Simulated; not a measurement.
**Ba₂NiTeO₆: single-point calculation (part 1 of 2)**

System: Ba₂NiTeO₆ (R-3m, 20 atoms in the cell).
Method: DFT PBE+U, scalar-relativistic, plane waves, PAW, Ueff = 6.2 eV on Ni d, spin-polarised.

The structure derives from an entry of the Crystallography Open Database.

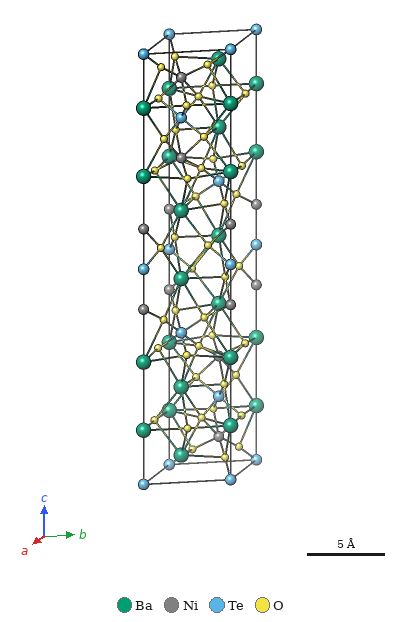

Fig. 1: The structure (ball-and-stick view of the cell 3 times as large as that of the calculation, set on its symmetry axes, seen slightly off an axis).

**Key numbers**

| quantity | value |
| --- | --- |
| outcome | converged |
| space group (tolerance 0.01 Å) | R-3m (166) |
| electrons treated | 180 |
| free energy | −56250.8507 eV |
| Fermi energy | 10.517 eV |
| gap on the k-point mesh | 2.47 eV |
| net moment of the cell | 0.00 μB |
| integrated absolute moment | 4.03 μB |
| pressure | 0.00 GPa |
| largest force (length of the vector) | 0.019 eV/Å |
| hardware | 8 threads of Intel Xeon @ 2.50GHz (Skylake/Cascade Lake), 189 GiB of memory available, shared host |
| wall time | 50 s (CPU time 5.8 min) |
| peak memory | 2 GiB |

**The input**
```yaml
crystal:
  lattice:
    - [2.9387057118, 1.6966625338, 9.6884042831]
    - [-2.9387057118, 1.6966625338, 9.6884042831]
    - [0.0, -3.3933250675, 9.6884042831]
  atoms:
    - { symbol: Ba, position: [0.2841798423, 0.2841798423, 0.2841798423] }
    - { symbol: Ba, position: [0.7158201577, 0.7158201577, 0.7158201577] }
    - { symbol: Ba, position: [0.1258638075, 0.1258638075, 0.1258638075] }
    - { symbol: Ba, position: [0.8741361925, 0.8741361925, 0.8741361925] }
    - { symbol: Ni, position: [0.4064877273, 0.4064877273, 0.4064877273], spin: 2.0 }
    - { symbol: Ni, position: [0.5935122727, 0.5935122727, 0.5935122727], spin: -2.0 }
    - { symbol: Te, position: [0.5, 0.5, 0.5] }
    - { symbol: Te, position: [0.0, 0.0, 0.0] }
    - { symbol: O, position: [0.6121365827, 0.1532273196, 0.6121365827] }
    - { symbol: O, position: [0.6121365827, 0.6121365827, 0.1532273196] }
    - { symbol: O, position: [0.1532273196, 0.6121365827, 0.6121365827] }
    - { symbol: O, position: [0.3878634173, 0.8467726804, 0.3878634173] }
    - { symbol: O, position: [0.8467726804, 0.3878634173, 0.3878634173] }
    - { symbol: O, position: [0.3878634173, 0.3878634173, 0.8467726804] }
    - { symbol: O, position: [0.8052396376, 0.2718411569, 0.8052396376] }
    - { symbol: O, position: [0.8052396376, 0.8052396376, 0.2718411569] }
    - { symbol: O, position: [0.2718411569, 0.8052396376, 0.8052396376] }
    - { symbol: O, position: [0.1947603624, 0.7281588431, 0.1947603624] }
    - { symbol: O, position: [0.7281588431, 0.1947603624, 0.1947603624] }
    - { symbol: O, position: [0.1947603624, 0.1947603624, 0.7281588431] }
basis:
  ecutwfc: 420
  ecutrho_ratio: 4
kpoints:
  mp_grid: { grid: [3, 3, 3] }
hamiltonian:
  xc: pbe
  hubbard: { sites: [{ species: Ni, l: d, u_eff: 6.2 }] }
scf:
  occupations: { method: gaussian, width: 0.05 }
output:
  forces: true
  stress: true
  eigenvalues: true
  populations: true
  hubbard: { sites: [{ species: Ni, l: d }] }
magnetization:
  spin_polarized: true
```

Run as:
```bash
dft run input.yaml --threads 8 --pin off --max-ram 22528MiB --backend cpu --events-out ev --progress --plain --runs-dir out
```

**The program's output**
```
basis.fft_grid_basis auto: the FFT boxes are laid along the combinations [[1, 0, -1], [0, 1, -1], [0, 0, 1]] of the cell's own vectors, 5.877, 5.877 and 10.265 Å long. The dense box has 40×40×72 points. Along the cell's own vectors, as sized, it would have 72×72×72, 3.24 times as many. Of the 6 symmetry operations that the crystal satisfies within crystal.symmetry.tolerance (time reversal apart; of a slab, those that keep its plane) the dense box along the cell's own vectors carries 6, and the one as laid loses 4 of those. basis.fft_grid_basis: typed keeps the cell's own vectors: state it where this run's energies or levels are differenced outside the engine with another run's, or held beside a run that keeps those vectors.
Ba: projections on atomic orbitals take those of the free atom [Kr 4d10] 5s2 5p6 6s2, of charge +0.00 (hamiltonian.pseudopotentials.projection_atoms); the dataset's partial waves leave at most 9.7e-6 of an orbital's norm unspanned inside its sphere
Ni: projections on atomic orbitals take those of the free atom [Ne] 3s2 3p6 3d8 4s2, of charge +0.00 (hamiltonian.pseudopotentials.projection_atoms); the dataset's partial waves leave at most 1.6e-6 of an orbital's norm unspanned inside its sphere
Te: projections on atomic orbitals take those of the free atom [Kr] 4d10 5s2 5p4, of charge +0.00 (hamiltonian.pseudopotentials.projection_atoms); the dataset's partial waves leave at most 7.8e-6 of an orbital's norm unspanned inside its sphere
O: projections on atomic orbitals take those of the free atom [He] 2s2 2p4, of charge +0.00 (hamiltonian.pseudopotentials.projection_atoms); the dataset's partial waves leave at most 1.9e-8 of an orbital's norm unspanned inside its sphere
Engine: dft, x86_64-unknown-linux-gnu
Pseudopotentials: kind: paw
Pseudopotential: Ba, paw, valence charge 10, recommended cutoff 420 eV (normal), Ba.paw
Pseudopotential: Ni, paw, valence charge 18, recommended cutoff 420 eV (normal), Ni.paw
Pseudopotential: Te, paw, valence charge 16, recommended cutoff 420 eV (normal), Te.paw
Pseudopotential: O, paw, valence charge 6, recommended cutoff 420 eV (normal), O.paw
Functional definition: PBE
  parameter kappa = 0.804
  parameter beta = 0.06672455060314922
  exchange = pbe_x(kappa = kappa, mu = beta*pi^2/3)
  correlation = pbe_c(beta = beta)
Crystal: 20 atoms, lattice volume = 289.838 Å³
Basis set: ecut = 420 eV, 5595 PW (Γ), FFT grids on a1−a3, a2−a3, a3, exchange–correlation on 80×80×144 points (8 copies of the dense FFT grid, shifted against one another)
Bands: 112, of which v1, the nominal top of the filled ones, is band 90 counted from 1 (89 counted from 0)
Symmetry: 6 space group operations
Space group: R3m (ITA 160), of the structure as read, at distance tolerance 6.6e-5 Å
Magnetic group: BNS 166.99 (UNI 1329), of the structure as read, at distance tolerance 6.6e-5 Å
k-points: 6 of 27 (time reversal used)
Non-local potential: Ba, projectors of the file, l = 0: 3, l = 1: 2, l = 2: 2, l = 3: 2
Non-local potential: Ni, projectors of the file, l = 0: 3, l = 1: 2, l = 2: 3, l = 3: 1
Non-local potential: Te, projectors of the file, l = 0: 2, l = 1: 2, l = 2: 2, l = 3: 2
Non-local potential: O, projectors of the file, l = 0: 2, l = 1: 2, l = 2: 1
PAW form: soft (Blöchl's): semilocal exchange-correlation on the pseudo side does not see the compensation charge
PAW one-centre angular grid: Ba, 194 points (default); XC on 64 Gauss nodes
PAW one-centre angular grid: Ni, 590 points (default); XC on 64 Gauss nodes
PAW one-centre angular grid: Te, 590 points (default); XC on 64 Gauss nodes
PAW one-centre angular grid: O, 110 points (default); XC on 64 Gauss nodes
Initial density: superposition of atomic densities (chi_scale 0.1, normalization cell, long waves kept (reshape's long-wave potential 0.07 eV rms))
Starting moments: Σ|m| = 4 μB on 2 of 20 sites
Starting magnetic order: antiferromagnet; an inversion exchanges its spin sublattices: spin-degenerate at every k-point
Initial wavefunctions: pseudopotential atomic-orbital guess
Functional: x = pbe(κ = 0.804, μ = 0.2195149727645171), c = pbe(β = 0.06672455060314922)
SCF iter   1: F=—  HF=-56261.732785 eV  |F-HF|=—  |Δ(HF+E_count)|=         —  Δρ=1.19e-1 (↑1.19e-1 ↓1.19e-1)  dr2=1.14e2  dr2_m=1.18e1  M=0.000 μB ∫|m|=1.363 μB  β_m=0.30  ethr=3.10e-3  ⟨swp⟩=6.5  Hψ=5723  notcnv=0  defer=117
preconditioner: auto → Kerker (q_TF=auto, 2.520 Å⁻¹)  [metal: Δε(μ)=0.069 eV  Ē_g=12.390 eV  σ=0.050 eV  W_gap=0.48  n_scr=90 (ndim 8)  ℏωp=25.4 eV  f_vac=0.000  D(μ)=13.67/eV (n_scr^D=128)]
spin=Collinear: Kerker preconditioning applied to the charge; magnetization (m = ρ↑ − ρ↓) channel mixes plain (no charge-response kernel on spin).
SCF iter   2: F=—  HF=-56251.516274 eV  |F-HF|=—  |Δ(HF+E_count)|=    1.02e1  Δρ=3.95e-2 (↑3.95e-2 ↓3.95e-2)  dr2=1.61e1  dr2_m=8.12e-1  M=0.000 μB ∫|m|=3.907 μB  β_m=1.00  ethr=3.10e-3  ⟨swp⟩=4.0  Hψ=3579  notcnv=0  defer=182
preconditioner: auto → Resta (q_TF=auto, 2.520 Å⁻¹)  ε∞=5.3  [insulator: Δε(μ)=0.782 eV  Ē_g=12.218 eV  σ=0.050 eV  W_gap=1.00  n_scr=90 (ndim 8)  ℏωp=25.4 eV  f_vac=0.000  D(μ)=0.00/eV (n_scr^D=0)  ε∞_Penn≈5.3]
spin=Collinear: Resta preconditioning applied to the charge; magnetization (m = ρ↑ − ρ↓) channel mixes plain (no charge-response kernel on spin).
SCF iter   3: F=—  HF=-56249.923659 eV  |F-HF|=—  |Δ(HF+E_count)|=    1.59e0  Δρ=2.15e-2 (↑2.15e-2 ↓2.15e-2)  dr2=7.75e0  dr2_m=1.17e-2  M=0.000 μB ∫|m|=4.015 μB  β_m=1.00  ethr=3.10e-3  ⟨swp⟩=3.0  Hψ=2736  notcnv=0  defer=208
SCF iter   4: F=—  HF=-56249.228894 eV  |F-HF|=—  |Δ(HF+E_count)|=   6.95e-1  Δρ=1.16e-2 (↑1.16e-2 ↓1.16e-2)  dr2=9.19e-1  dr2_m=2.72e-3  M=0.000 μB ∫|m|=4.000 μB  β_m=1.00  ethr=3.10e-3  ⟨swp⟩=3.0  Hψ=2702  notcnv=0  defer=216
SCF iter   5: F=—  HF=-56249.761626 eV  |F-HF|=—  |Δ(HF+E_count)|=   5.33e-1  Δρ=1.03e-2 (↑1.03e-2 ↓1.03e-2)  dr2=6.95e-1  dr2_m=1.33e-1  M=0.000 μB ∫|m|=4.077 μB  β_m=1.00  ethr=5.10e-4  ⟨swp⟩=4.2  Hψ=3412  notcnv=0  defer=216
SCF iter   6: F=—  HF=-56250.222430 eV  |F-HF|=—  |Δ(HF+E_count)|=   4.61e-1  Δρ=7.41e-3 (↑7.41e-3 ↓7.41e-3)  dr2=5.64e-1  dr2_m=6.11e-3  M=0.000 μB ∫|m|=4.063 μB  β_m=1.00  ethr=3.86e-4  ⟨swp⟩=2.3  Hψ=1639  notcnv=0  defer=216
SCF iter   7: F=—  HF=-56250.473160 eV  |F-HF|=—  |Δ(HF+E_count)|=   2.51e-1  Δρ=3.33e-3 (↑3.33e-3 ↓3.33e-3)  dr2=1.46e-1  dr2_m=2.84e-4  M=0.000 μB ∫|m|=4.046 μB  β_m=0.30  ethr=3.13e-4  ⟨swp⟩=2.8  Hψ=1702  notcnv=0  defer=216
Mixer restart at iter 7: flushing history
spin-set hold released at iteration 7 (site moments contracting): the magnetisation degrees of freedom join the quasi-Newton model from the next iteration; the mixer history was flushed
SCF iter   8: F=—  HF=-56250.643277 eV  |F-HF|=—  |Δ(HF+E_count)|=   1.70e-1  Δρ=1.58e-3 (↑1.58e-3 ↓1.58e-3)  dr2=4.68e-2  dr2_m=9.81e-4  M=0.000 μB ∫|m|=4.044 μB  β_m=0.59  ethr=8.08e-5  ⟨swp⟩=2.0  Hψ=2670  notcnv=0  defer=216
SCF iter   9: F=—  HF=-56250.857725 eV  |F-HF|=—  |Δ(HF+E_count)|=   2.14e-1  Δρ=2.72e-3 (↑2.72e-3 ↓2.72e-3)  dr2=6.24e-2  dr2_m=4.98e-3  M=0.000 μB ∫|m|=4.050 μB  β_m=0.56  ethr=2.60e-5  ⟨swp⟩=3.0  Hψ=2840  notcnv=0  defer=216
SCF iter  10: F=—  HF=-56250.850417 eV  |F-HF|=—  |Δ(HF+E_count)|=   7.31e-3  Δρ=7.52e-4 (↑7.52e-4 ↓7.52e-4)  dr2=2.67e-3  dr2_m=9.77e-4  M=0.000 μB ∫|m|=4.042 μB  β_m=0.69  ethr=2.60e-5  ⟨swp⟩=2.1  Hψ=2671  notcnv=0  defer=216
SCF iter  11: F=—  HF=-56250.850725 eV  |F-HF|=—  |Δ(HF+E_count)|=   3.08e-4  Δρ=2.71e-4 (↑2.71e-4 ↓2.71e-4)  dr2=8.41e-4  dr2_m=2.00e-5  M=0.000 μB ∫|m|=4.037 μB  β_m=0.66  ethr=1.48e-6  ⟨swp⟩=3.0  Hψ=2251  notcnv=0  defer=216
SCF iter  12: F=—  HF=-56250.850636 eV  |F-HF|=—  |Δ(HF+E_count)|=   8.85e-5  Δρ=1.56e-4 (↑1.56e-4 ↓1.56e-4)  dr2=1.22e-4  dr2_m=1.63e-5  M=0.000 μB ∫|m|=4.035 μB  β_m=0.83  ethr=4.67e-7  ⟨swp⟩=2.0  Hψ=1945  notcnv=0  defer=216
SCF iter  13: F=—  HF=-56250.850652 eV  |F-HF|=—  |Δ(HF+E_count)|=   1.56e-5  Δρ=3.74e-5 (↑3.74e-5 ↓3.71e-5)  dr2=5.24e-6  dr2_m=1.56e-6  M=0.000 μB ∫|m|=4.035 μB  β_m=0.92  ethr=6.76e-8  ⟨swp⟩=2.6  Hψ=2183  notcnv=0  defer=216
SCF iter  14: F=—  HF=-56250.850659 eV  |F-HF|=—  |Δ(HF+E_count)|=   6.81e-6  Δρ=2.49e-5 (↑2.49e-5 ↓2.38e-5)  dr2=1.64e-6  dr2_m=5.98e-7  M=0.000 μB ∫|m|=4.035 μB  β_m=0.96  ethr=2.91e-9  ⟨swp⟩=2.0  Hψ=2208  notcnv=0  defer=216
SCF iter  15: F=—  HF=-56250.850663 eV  |F-HF|=—  |Δ(HF+E_count)|=   4.10e-6  Δρ=1.84e-5 (↑1.84e-5 ↓1.46e-5)  dr2=1.55e-6  dr2_m=1.01e-7  M=0.000 μB ∫|m|=4.035 μB  β_m=0.86  ethr=9.12e-10  ⟨swp⟩=2.7  Hψ=2276  notcnv=0  defer=216
SCF iter  16: F=—  HF=-56250.850663 eV  |F-HF|=—  |Δ(HF+E_count)|=   2.74e-7  Δρ=1.23e-5 (↑1.23e-5 ↓1.20e-5)  dr2=9.34e-7  dr2_m=2.86e-8  M=0.000 μB ∫|m|=4.035 μB  β_m=0.73  ethr=8.63e-10  ⟨swp⟩=2.7  Hψ=2227  notcnv=0  defer=216
SCF iter  17: F=—  HF=-56250.850663 eV  |F-HF|=—  |Δ(HF+E_count)|=   1.49e-7  Δρ=3.72e-6 (↑3.70e-6 ↓3.72e-6)  dr2=1.05e-7  dr2_m=4.79e-9  M=0.000 μB ∫|m|=4.035 μB  β_m=0.82  ethr=5.19e-10  ⟨swp⟩=2.3  Hψ=2196  notcnv=0  defer=216
SCF iter  18: F=-56250.850663 eV  HF=-56250.850663 eV  |F-HF|=7.78e-8  |Δ(HF+E_count)|=   4.23e-8  Δρ=3.58e-6 (↑3.58e-6 ↓3.23e-6)  dr2=7.30e-8  dr2_m=1.99e-9  M=0.000 μB ∫|m|=4.035 μB  ethr=5.56e-11  ⟨swp⟩=17.8  Hψ=9050  notcnv=0
SCF 1 converged in 18 iterations: F = -56250.850663 eV  dr2 = 7.30e-8
  greatest PAW one-centre occupation: 1.002 electrons in one spin orbital (limit 2), on the Ni atom at site 5 (counted from 0), in its partial waves of l = 1
Symmetry: 3 space group operations
Initial density: read from a saved state, or passed on in memory by an earlier SCF of this step, an earlier step, the calling program or the single point that the run made first
Starting moments: Σ|m| = 4 μB on 2 of 20 sites; this step starts from the density that it was given
Initial wavefunctions: those read from a saved state, or passed on in memory by an earlier step or the calling program
iter 1 solved again at ethr=4.06e-11 eV; its pass at ethr=5.56e-7 eV (dr2=7.30e-8 eV) is discarded
```
